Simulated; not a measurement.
# C3N: a trial structure relaxed

The task: take a trial cell of C3N to zero force and stress.

Method: DFT PBE, scalar-relativistic, plane waves, PAW.

## Step 1: The structure to begin with

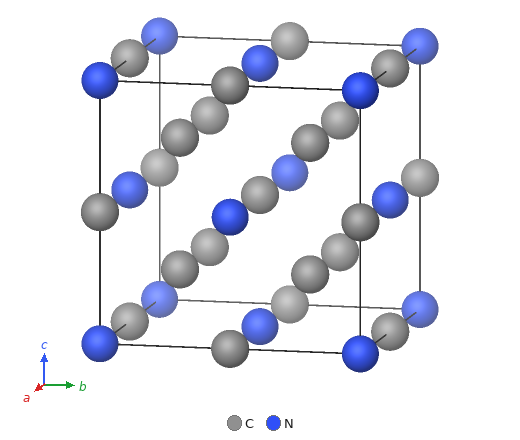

Start, viewed slightly off an axis; carbon grey, nitrogen blue. Atoms on the faces are drawn again on the opposite ones. The cell drawn here is the conventional one.

As a file:

```xyz
4
Lattice="0.0000 2.9252 2.9252 2.9252 0.0000 2.9252 2.9252 2.9252 0.0000" Properties=species:S:1:pos:R:3 pbc="T T T"
C     1.4626    1.4626    1.4626
C     4.3877    4.3877    4.3877
C     2.9252    2.9252    2.9252
N     0.0000    0.0000    0.0000
```

The cell is invented: species swapped into a database cell of Ta3Os (Fm-3m, No. 225), with C on the Ta sites and N on the Os sites. Its size is a rough estimate.

## Step 2: A first look at the guess

input.yaml

```yaml
crystal:
  lattice:
    - [0.0, 2.92515937, 2.92515937]
    - [2.92515937, 0.0, 2.92515937]
    - [2.92515937, 2.92515937, 0.0]
  atoms:
    - { symbol: C, position: [0.25, 0.25, 0.25] }
    - { symbol: C, position: [0.75, 0.75, 0.75] }
    - { symbol: C, position: [0.5, 0.5, 0.5] }
    - { symbol: "N", position: [0.0, 0.0, 0.0] }
basis:
  ecutwfc: 420
kpoints:
  mp_grid: { grid: [6, 6, 6] }
hamiltonian:
  xc: pbe
scf:
  occupations: { method: gaussian, width: 0.1 }
  lower_state_search: "off"
output:
  forces: true
  stress: true
  eigenvalues: true
```

On the command line:

```bash
dft run input.yaml --threads 1 --pin off --max-ram 2560MiB --backend cpu --events-out ev --progress --plain --runs-dir out
```

Log, shortened:

```text
Warning: RAYON_NUM_THREADS=1 ignored (pool sized by the plan → 1); use --threads N
[...]
Pseudopotentials: kind: paw
Pseudopotential: C, paw, valence charge 4, recommended cutoff 420 eV (normal), C.paw
Pseudopotential: N, paw, valence charge 5, recommended cutoff 420 eV (normal), N.paw
Functional definition: PBE
[...]
Crystal: 4 atoms, lattice volume = 50.059 Å³
Basis set: ecut = 420 eV, 941 PW (Γ), exchange–correlation on 60×60×60 points (8 copies of the dense FFT grid, shifted against one another)
Bands: 13, of which v1, the nominal top of the filled ones, is band 9 counted from 1 (8 counted from 0)
Symmetry: 48 space group operations
Space group: Fm-3m (ITA 225), of the structure as read, at distance tolerance 3.7e-5 Å
[...]
E sigma→0 (E₀):  -1115.954007 eV
Entropy (-TS):   -0.009393 eV (-2.348 meV/atom)
Fermi energy:    3.020297 eV
[...]
--- Forces (eV/Å), atoms counted from 1 ---
  atom   1  C      0.00000000     0.00000000     0.00000000
  atom   2  C     -0.00000000    -0.00000000     0.00000000
  atom   3  C      0.00000000    -0.00000000    -0.00000000
  atom   4  N     -0.00000000     0.00000000     0.00000000
[...]
--- Stress (GPa, compression-positive) ---
      -31.498808       0.000000       0.000000
        0.000000     -31.498808      -0.000000
        0.000000       0.000000     -31.498808
  P = ⅓ Tr σ = -31.4988 GPa (-314.988 kbar)
--- Band table (eV; the first three rows and the last of 16) ---
  k-point 0: bands = ["-11.1049", "-6.5558", "-3.7682", "-2.1001", "1.4593", "1.4593", "1.4593", "2.2175", "2.2175", "2.2175", "2.4972", "2.4972", "2.4972", "7.0364", "7.0364", "7.0364", "14.8995"]
[...]
```

It took 0.98 s on 1 thread of Arm Neoverse V1, shared host; peak memory 0.27 GiB.

The probe gives pressure -31.5 GPa, largest force 0.00 eV/Å, gap on this mesh none (metal). A cheap, loose relaxation comes first.

## Step 3: Spin check on a coarse mesh

input.yaml

```yaml
crystal:
  lattice:
    - [0.0, 2.92515937, 2.92515937]
    - [2.92515937, 0.0, 2.92515937]
    - [2.92515937, 2.92515937, 0.0]
  atoms:
    - { symbol: C, position: [0.25, 0.25, 0.25], spin: 1.0 }
    - { symbol: C, position: [0.75, 0.75, 0.75], spin: 1.0 }
    - { symbol: C, position: [0.5, 0.5, 0.5], spin: 1.0 }
    - { symbol: "N", position: [0.0, 0.0, 0.0], spin: 1.0 }
basis:
  ecutwfc: 420
kpoints:
  mp_grid: { grid: [6, 6, 6] }
hamiltonian:
  xc: pbe
scf:
  occupations: { method: gaussian, width: 0.1 }
  lower_state_search: "off"
output:
  forces: true
  stress: true
  eigenvalues: true
  populations: true
magnetization:
  spin_polarized: true
```

On the command line:

```bash
dft run input.yaml --threads 1 --pin off --max-ram 2560MiB --backend cpu --events-out ev --progress --plain --runs-dir out
```

Log, shortened:

```text
[...]
SCF converged after 25 iterations
Magnetization: 0.0000 μB (8.5000 up, 8.5000 down)
Absolute magnetization: 0.0000 μB (∫|ρ↑−ρ↓|, with the PAW one-centre terms)
Spin contamination: 0.0000 ħ² per cell (⟨S²⟩ above its minimum at these occupations)
[...]
--- Band table (eV; the first three rows and the last of 32) ---
  k-point 0 ↑: bands = ["-11.1049", "-6.5558", "-3.7682", "-2.1001", "1.4593", "1.4593", "1.4593", "2.2175", "2.2175", "2.2175", "2.4972", "2.4972", "2.4972", "7.0364", "7.0364"]
[...]
--- Löwdin populations: 4 sites ---
  site symbol       q [e]    m [muB]
     0      C      3.9310    -0.0000
     1      C      3.9310    -0.0000
     2      C      3.9861     0.0000
     3      N      5.1200     0.0000
  spilling = 0.001876 (of n_electrons = 17.000000)
```

Wall time 3.6 s (1 thread of Arm Neoverse V1, shared host); peak memory 0.28 GiB.

By site:

| atom | Löwdin electrons |
| --- | --- |
| C1 | 3.93 |
| C2 | 3.93 |
| C3 | 3.99 |
| N4 | 5.12 |

The same cell is solved with trial moments on C and N. The largest site moment that stays is 0.00 μB and the cell's total 0.00 μB. The workflow keeps spin only above 0.25 μB on a site, so the next run goes without spin.

(Part 1 of 3 ends here.)
